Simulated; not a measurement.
## Geometry relaxation of CH4AlF3O

System: CH4AlF3O.
Method: RKS PBE0-D4/def2-SVP.

The input holds or restrains some coordinates. Forces given for the steps count only the free coordinates. Figures and captions count atoms from 1; the log counts them from 0 in places.

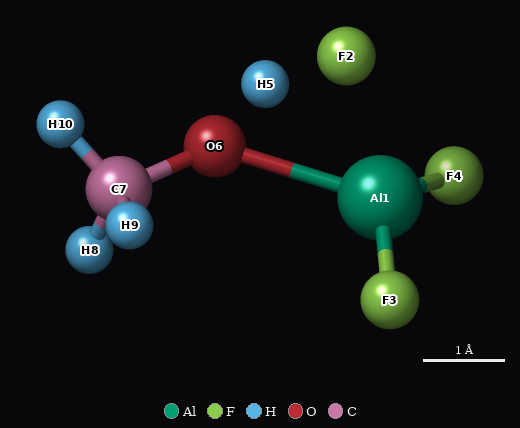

*The starting structure (ball-and-stick view, seen on its broad side; atoms are numbered from 1 in the order of the input). Sticks mark near contacts.*

Bond lengths as drawn: Al–F 1.63 Å, Al–O 2.18 Å, C–H 1.09 Å and C–O 1.41 Å.

The input:
```yaml
crystal:
  periodic: [false, false, false]
  atoms:
    - {symbol: Al, position_ang: [-1.248700, -0.096700, -1.191900]}
    - {symbol: F, position_ang: [0.153200, 1.437600, -1.555300]}
    - {symbol: F, position_ang: [-0.760600, -1.501200, -1.871300]}
    - {symbol: F, position_ang: [-2.778400, 0.463600, -1.130300]}
    - {symbol: H, position_ang: [0.273600, 1.091700, -0.407000]}
    - {symbol: O, position_ang: [-0.101400, 0.398500, 0.591800]}
    - {symbol: C, position_ang: [0.917800, -0.314300, 1.250700]}
    - {symbol: H, position_ang: [0.466200, -0.983300, 1.985400]}
    - {symbol: H, position_ang: [1.524300, -0.904500, 0.559900]}
    - {symbol: H, position_ang: [1.554000, 0.408600, 1.768100]}
basis:
  gaussian: {orbitals: def2-SVP}
hamiltonian: {xc: pbe0, dispersion: d4}
relax: {f_tol: 0.04, max_steps: 150, escape_saddle: false, constraints: [{distance: [0, 5]}, {distance: [1, 4]}, {distance: [0, 1]}, {distance: [4, 5]}]}
```

Launch command:
```bash
dft run in.yaml --threads 8 --pin off --events-out ev --progress --plain --max-ram 19148MiB
```

The program's output:
```
Functional definition: PBE0
  name "PBE0"
  cite "Adamo & Barone, J. Chem. Phys. 110, 6158 (1999) doi:10.1063/1.478522"
  cite "Perdew, Burke & Ernzerhof, Phys. Rev. Lett. 77, 3865 (1996) doi:10.1103/PhysRevLett.77.3865"
  parent pbe
  parameter a = 0.25
  parameter kappa = 0.804
  parameter beta = 0.06672455060314922
  exchange = (1 - a)*pbe_x(kappa = kappa, mu = beta*pi^2/3) + a*exact_x
  correlation = pbe_c(beta = beta)
1105 factors; integrals over basis functions are off by at most 3.9e-4 eV
mean field evaluation 1: about -17869.4227 eV, gradient 6.4e1 eV
mean field evaluation 2: about -17862.2035 eV, gradient 9.3e1 eV
mean field evaluation 4: about -17876.4748 eV, gradient 3.2e0 eV
mean field evaluation 8: about -17876.5214 eV, gradient 1.7e-2 eV
mean field -17876.52139533 eV, -656.9500441371 hartree, gradient 7.6e-5 eV, S^2 0.000000; 0 other end points of the search recorded, 0 dependent functions left out
the calculation of the forces begins
reference -17876.52142890 eV, -656.9500453707 hartree; 29, 29 occupied and 79, 79 virtual orbitals, 1105 factors
relax step   1: F+E_penalty+E_count = -17876.65453861 eV  Δ(F+E_penalty+E_count) = +0.000e0 eV  max|allowed force component| = 4.180e-1 eV/Å  Δτ_max = 0.0000 Å  (25 SCF iters, accepted)
  distance Al 0 - O 5 held at 2.177867 Å   reaction = +2.7613e0 eV/Å
  distance F 1 - H 4 held at 1.205295 Å   reaction = +3.8853e-1 eV/Å
  distance Al 0 - F 1 held at 2.109848 Å   reaction = +2.4081e0 eV/Å
  distance H 4 - O 5 held at 1.272302 Å   reaction = +1.7121e0 eV/Å
these checks for a lower state are left out or cut short: starts, cluster_reference, orbital_swaps, neighbouring_geometries, increment
1105 factors; integrals over basis functions are off by at most 3.7e-4 eV
mean field evaluation 16: about -17876.5477 eV, gradient 7.6e-2 eV
mean field -17876.57658836 eV, -656.9520724433 hartree, gradient 1.7e-5 eV, S^2 0.000000; 0 other end points of the search recorded, 0 dependent functions left out
the calculation of the forces begins
reference -17876.57662165 eV, -656.9520736669 hartree; 29, 29 occupied and 79, 79 virtual orbitals, 1105 factors
relax step   2: F+E_penalty+E_count = -17876.71078480 eV  Δ(F+E_penalty+E_count) = -5.625e-2 eV  max|allowed force component| = 2.050e-1 eV/Å  Δτ_max = 0.0993 Å  (29 SCF iters, accepted)
  distance Al 0 - O 5 held at 2.177867 Å   reaction = +2.5771e0 eV/Å
  distance F 1 - H 4 held at 1.205295 Å   reaction = +3.5724e-1 eV/Å
  distance Al 0 - F 1 held at 2.109848 Å   reaction = +2.3525e0 eV/Å
  distance H 4 - O 5 held at 1.272302 Å   reaction = +1.5606e0 eV/Å
these checks for a lower state are left out or cut short: starts, cluster_reference, orbital_swaps, neighbouring_geometries, increment
1105 factors; integrals over basis functions are off by at most 3.6e-4 eV
mean field -17876.58344506 eV, -656.9523244225 hartree, gradient 1.5e-5 eV, S^2 0.000000; 0 other end points of the search recorded, 0 dependent functions left out
the calculation of the forces begins
reference -17876.58347814 eV, -656.9523256383 hartree; 29, 29 occupied and 79, 79 virtual orbitals, 1105 factors
relax step   3: F+E_penalty+E_count = -17876.71884797 eV  Δ(F+E_penalty+E_count) = -8.063e-3 eV  max|allowed force component| = 1.583e-1 eV/Å  Δτ_max = 0.1179 Å  (29 SCF iters, accepted)
  distance Al 0 - O 5 held at 2.177867 Å   reaction = +2.5218e0 eV/Å
  distance F 1 - H 4 held at 1.205295 Å   reaction = +3.0087e-1 eV/Å
  distance Al 0 - F 1 held at 2.109848 Å   reaction = +2.2474e0 eV/Å
  distance H 4 - O 5 held at 1.272302 Å   reaction = +1.5209e0 eV/Å
these checks for a lower state are left out or cut short: starts, cluster_reference, orbital_swaps, neighbouring_geometries, increment
1105 factors; integrals over basis functions are off by at most 3.6e-4 eV
mean field evaluation 32: about -17876.5858 eV, gradient 3.4e-5 eV
mean field -17876.58580672 eV, -656.9524112120 hartree, gradient 1.4e-5 eV, S^2 0.000000; 0 other end points of the search recorded, 0 dependent functions left out
the calculation of the forces begins
reference -17876.58583975 eV, -656.9524124259 hartree; 29, 29 occupied and 79, 79 virtual orbitals, 1105 factors
relax step   4: F+E_penalty+E_count = -17876.72137316 eV  Δ(F+E_penalty+E_count) = -2.525e-3 eV  max|allowed force component| = 7.765e-2 eV/Å  Δτ_max = 0.0338 Å  (29 SCF iters, accepted)
  distance Al 0 - O 5 held at 2.177867 Å   reaction = +2.4908e0 eV/Å
  distance F 1 - H 4 held at 1.205295 Å   reaction = +3.7024e-1 eV/Å
  distance Al 0 - F 1 held at 2.109848 Å   reaction = +2.2648e0 eV/Å
  distance H 4 - O 5 held at 1.272302 Å   reaction = +1.5190e0 eV/Å
these checks for a lower state are left out or cut short: starts, cluster_reference, orbital_swaps, neighbouring_geometries, increment
1105 factors; integrals over basis functions are off by at most 3.7e-4 eV
mean field -17876.58691225 eV, -656.9524518394 hartree, gradient 1.5e-5 eV, S^2 0.000000; 0 other end points of the search recorded, 0 dependent functions left out
the calculation of the forces begins
reference -17876.58694529 eV, -656.9524530535 hartree; 29, 29 occupied and 79, 79 virtual orbitals, 1105 factors
relax step   5: F+E_penalty+E_count = -17876.72258485 eV  Δ(F+E_penalty+E_count) = -1.212e-3 eV  max|allowed force component| = 4.264e-2 eV/Å  Δτ_max = 0.0164 Å  (30 SCF iters, accepted)
  distance Al 0 - O 5 held at 2.177867 Å   reaction = +2.5293e0 eV/Å
  distance F 1 - H 4 held at 1.205295 Å   reaction = +3.5892e-1 eV/Å
  distance Al 0 - F 1 held at 2.109848 Å   reaction = +2.2631e0 eV/Å
  distance H 4 - O 5 held at 1.272302 Å   reaction = +1.5504e0 eV/Å
these checks for a lower state are left out or cut short: starts, cluster_reference, orbital_swaps, neighbouring_geometries, increment
1105 factors; integrals over basis functions are off by at most 3.7e-4 eV
mean field -17876.58696909 eV, -656.9524539284 hartree, gradient 1.5e-5 eV, S^2 0.000000; 0 other end points of the search recorded, 0 dependent functions left out
the calculation of the forces begins
reference -17876.58700211 eV, -656.9524551415 hartree; 29, 29 occupied and 79, 79 virtual orbitals, 1105 factors
relax step   6: F+E_penalty+E_count = -17876.72285143 eV  Δ(F+E_penalty+E_count) = -2.666e-4 eV  max|allowed force component| = 3.110e-2 eV/Å  Δτ_max = 0.0186 Å  (30 SCF iters, accepted)
  distance Al 0 - O 5 held at 2.177867 Å   reaction = +2.5317e0 eV/Å
  distance F 1 - H 4 held at 1.205295 Å   reaction = +3.5618e-1 eV/Å
  distance Al 0 - F 1 held at 2.109848 Å   reaction = +2.2643e0 eV/Å
  distance H 4 - O 5 held at 1.272302 Å   reaction = +1.5491e0 eV/Å
1105 factors; integrals over basis functions are off by at most 3.7e-4 eV
mean field evaluation 64: about -17876.5870 eV, gradient 2.5e-4 eV
```

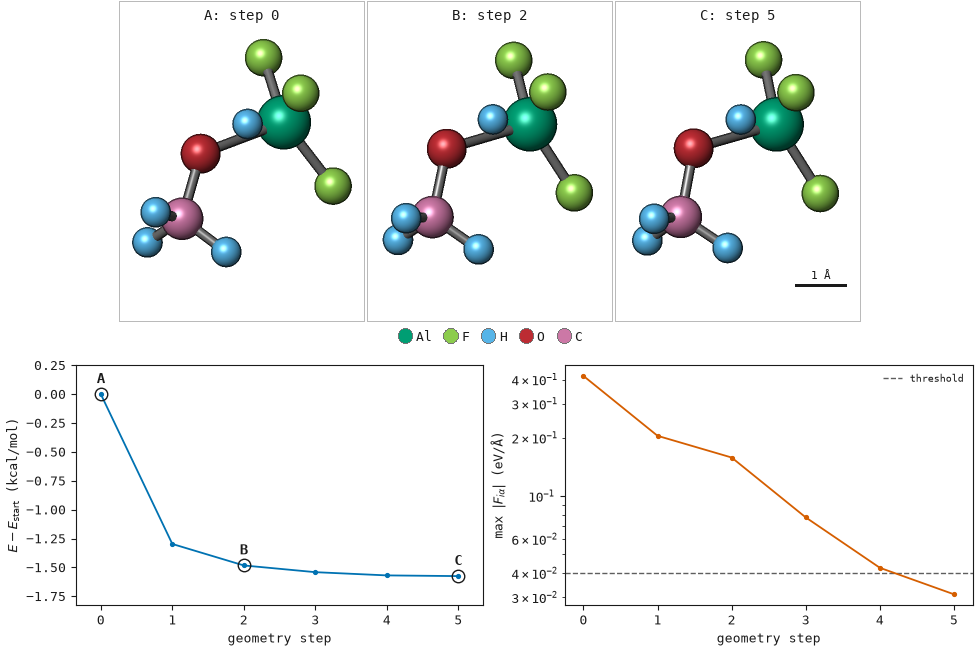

*Frames of the restrained relaxation (ball-and-stick view, seen at a tilt) above the curves, on which the letters mark them (the first geometry is step 0 here and step 1 in the log).*

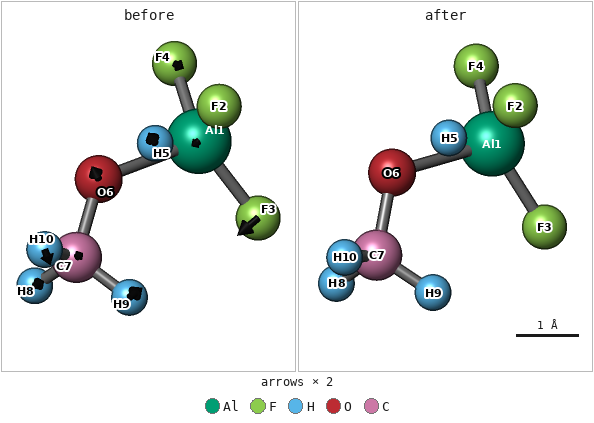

*Before (left) and after (right) the restrained relaxation, at one scale (ball-and-stick view, seen at a tilt). The black arrows give the displacements, magnified 2 times.*

F3 moves most after the best rigid fit: 0.23 Å. Largest moves by element: F 0.23 Å, H 0.17 Å, O 0.15 Å, Al 0.08 Å, C 0.07 Å. Among the contacts that change: Al1–F4 1.630 → 1.644 Å, Al1–F3 1.635 → 1.646 Å, C7–H10 1.093 → 1.102 Å, O6–C7 1.407 → 1.412 Å. Among the angles that change: Al1–O6–C7 130.5° → 119.5°, F4–Al1–O6 112.7° → 115.9°. The energy falls by 1.58 kcal/mol in 5 geometry steps. Largest force component: 0.42 eV/Å at the start, 0.031 eV/Å at the end. (Atoms are counted from 1 in the order of the input.)

```
mean field -17876.58696909 eV, -656.9524539284 hartree, gradient 1.5e-5 eV, S^2 0.000000; 1 other end points of the search recorded, 0 dependent functions left out
the calculation of the forces begins
reference -17876.58700211 eV, -656.9524551415 hartree; 29, 29 occupied and 79, 79 virtual orbitals, 1105 factors
Total energy: -17876.72288444 eV, -656.9574487253 hartree
Atom 0 at    -1.216519    -0.106772    -1.121471 Å, force     2.747494     2.435033     1.579685 eV/Å
Atom 1 at     0.143678     1.450135    -1.542616 Å, force    -1.409133    -1.744840     0.800728 eV/Å
Atom 2 at    -0.657344    -1.555751    -1.667835 Å, force    -0.011877     0.015041     0.009755 eV/Å
Atom 3 at    -2.781616     0.391174    -1.197274 Å, force     0.031105    -0.017259     0.002523 eV/Å
Atom 4 at     0.301038     1.227656    -0.368530 Å, force    -0.536728    -0.759592     0.873382 eV/Å
Atom 5 at    -0.094516     0.543148     0.628334 Å, force    -0.809825     0.051717    -3.256263 eV/Å
Atom 6 at     0.877264    -0.313841     1.188987 Å, force     0.012346     0.029251    -0.012483 eV/Å
Atom 7 at     0.397412    -1.005972     1.898252 Å, force    -0.014741    -0.005046     0.003116 eV/Å
Atom 8 at     1.415490    -0.914299     0.434072 Å, force    -0.003439     0.003031     0.000042 eV/Å
Atom 9 at     1.615113     0.284521     1.748183 Å, force    -0.005202    -0.007336    -0.000485 eV/Å
Dipole moment:     0.267880    -0.180341     0.287575 e Å
```

Trajectory as extended XYZ (Å, eV, eV/Å), 6 frames, from step=1 to step=6:
```
10
Properties=species:S:1:pos:R:3:forces:R:3 step=1 energy=-17876.65454
Al   -1.2487   -0.0967   -1.1919    3.0990   2.1632   1.8544
F     0.1532    1.4376   -1.5553   -1.6173  -1.9682   0.8721
F    -0.7606   -1.5012   -1.8713    0.0729  -0.3097  -0.1763
F    -2.7784    0.4636   -1.1303   -0.4180   0.1364  -0.0321
H     0.2736    1.0917   -0.4070   -0.1808  -0.4257   1.1681
O    -0.1014    0.3985    0.5918   -1.0432   0.6009  -3.6517
C     0.9178   -0.3143    1.2507   -0.4042   0.1979  -0.3330
H     0.4662   -0.9833    1.9854   -0.0546  -0.2145   0.2539
H     1.5243   -0.9045    0.5599    0.2878  -0.2442  -0.1655
H     1.5540    0.4086    1.7681    0.2583   0.0638   0.2101
10
Properties=species:S:1:pos:R:3:forces:R:3 step=2 energy=-17876.71078
Al   -1.2402   -0.1175   -1.1605    3.0315   2.4561   1.7249
F     0.1378    1.4339   -1.5421   -1.4244  -1.7169   0.7655
F    -0.7209   -1.5303   -1.8122    0.0244  -0.1713  -0.0471
F    -2.7823    0.4327   -1.1637   -0.2050   0.0213  -0.0080
H     0.2991    1.1820   -0.3745   -0.5723  -0.8203   0.8342
O    -0.0982    0.4665    0.5996   -0.7519   0.2250  -3.1905
C     0.8999   -0.3148    1.2235   -0.1576   0.2036  -0.1099
H     0.4345   -0.9832    1.9603   -0.0245  -0.0743   0.0672
H     1.4777   -0.9258    0.5124    0.0577  -0.0596  -0.0544
H     1.5925    0.3565    1.7574    0.0220  -0.0635   0.0180
10
Properties=species:S:1:pos:R:3:forces:R:3 step=3 energy=-17876.71885
Al   -1.2134   -0.1091   -1.1475    2.7805   2.4102   1.7253
F     0.1383    1.4620   -1.5426   -1.3871  -1.7350   0.6958
F    -0.6652   -1.5570   -1.7117   -0.0260   0.0780  -0.0041
F    -2.7801    0.3887   -1.1608    0.0183  -0.0214  -0.0573
H     0.3071    1.2328   -0.3714   -0.6074  -0.8645   0.8612
O    -0.0940    0.5278    0.6088   -0.6582   0.0140  -3.1326
C     0.8772   -0.3168    1.1965    0.0341   0.1494  -0.0104
H     0.3938   -0.9898    1.9232   -0.0080   0.0176  -0.0342
H     1.4215   -0.9374    0.4596   -0.0440   0.0430   0.0330
H     1.6147    0.2989    1.7462   -0.1020  -0.0913  -0.0768
10
Properties=species:S:1:pos:R:3:forces:R:3 step=4 energy=-17876.72137
Al   -1.2158   -0.1131   -1.1235    2.7166   2.4626   1.5267
F     0.1314    1.4561   -1.5407   -1.3701  -1.7472   0.8104
F    -0.6546   -1.5509   -1.7018   -0.0344   0.0596   0.0562
F    -2.7808    0.3913   -1.1945    0.0720  -0.0541   0.0181
H     0.2987    1.2311   -0.3685   -0.5398  -0.7829   0.8286
O    -0.0917    0.5381    0.6245   -0.7883   0.0049  -3.1975
C     0.8792   -0.3154    1.1952    0.0318   0.0499  -0.0047
H     0.3976   -0.9887    1.9227    0.0047   0.0140  -0.0236
H     1.4078   -0.9365    0.4480   -0.0285   0.0344   0.0304
H     1.6281    0.2881    1.7387   -0.0642  -0.0413  -0.0447
10
Properties=species:S:1:pos:R:3:forces:R:3 step=5 energy=-17876.72258
Al   -1.2153   -0.1078   -1.1269    2.7359   2.4350   1.5900
F     0.1374    1.4571   -1.5422   -1.4026  -1.7556   0.7993
F    -0.6559   -1.5525   -1.6855   -0.0162   0.0272   0.0144
F    -2.7816    0.3895   -1.1920    0.0426  -0.0260   0.0000
H     0.2984    1.2291   -0.3697   -0.5139  -0.7780   0.8663
O    -0.0917    0.5367    0.6238   -0.8277   0.0838  -3.2487
C     0.8792   -0.3154    1.1929   -0.0069   0.0168  -0.0176
H     0.3961   -0.9948    1.9130    0.0056  -0.0018  -0.0063
H     1.4120   -0.9289    0.4444   -0.0045   0.0069   0.0090
H     1.6215    0.2870    1.7422   -0.0125  -0.0085  -0.0064
10
Properties=species:S:1:pos:R:3:forces:R:3 step=6 energy=-17876.72285
Al   -1.2165   -0.1068   -1.1215    2.7475   2.4350   1.5797
F     0.1437    1.4501   -1.5426   -1.4091  -1.7448   0.8007
F    -0.6573   -1.5558   -1.6678   -0.0119   0.0150   0.0098
F    -2.7816    0.3912   -1.1973    0.0311  -0.0173   0.0025
H     0.3010    1.2277   -0.3685   -0.5367  -0.7596   0.8734
O    -0.0945    0.5431    0.6283   -0.8098   0.0517  -3.2563
C     0.8773   -0.3138    1.1890    0.0123   0.0293  -0.0125
H     0.3974   -1.0060    1.8983   -0.0147  -0.0050   0.0031
H     1.4155   -0.9143    0.4341   -0.0034   0.0030   0.0000
H     1.6151    0.2845    1.7482   -0.0052  -0.0073  -0.0005
```

Results in brief:

- outcome: converged under the restraints of the input
- total energy: −17876.7229 eV
- mean-field energy: −17876.5870 eV
- dispersion energy: −0.1359 eV
- SCF solution under orbital rotations: stable
- largest force (length of the vector) at the end, held atoms and coordinates included: 3.997 eV/Å
- dipole moment: 2.08 D
- hardware: 8 threads of Arm Neoverse V2, 23 GiB of memory available, shared host
- wall time: 6.5 s (CPU time 42 s)
- peak memory: 0.24 GiB
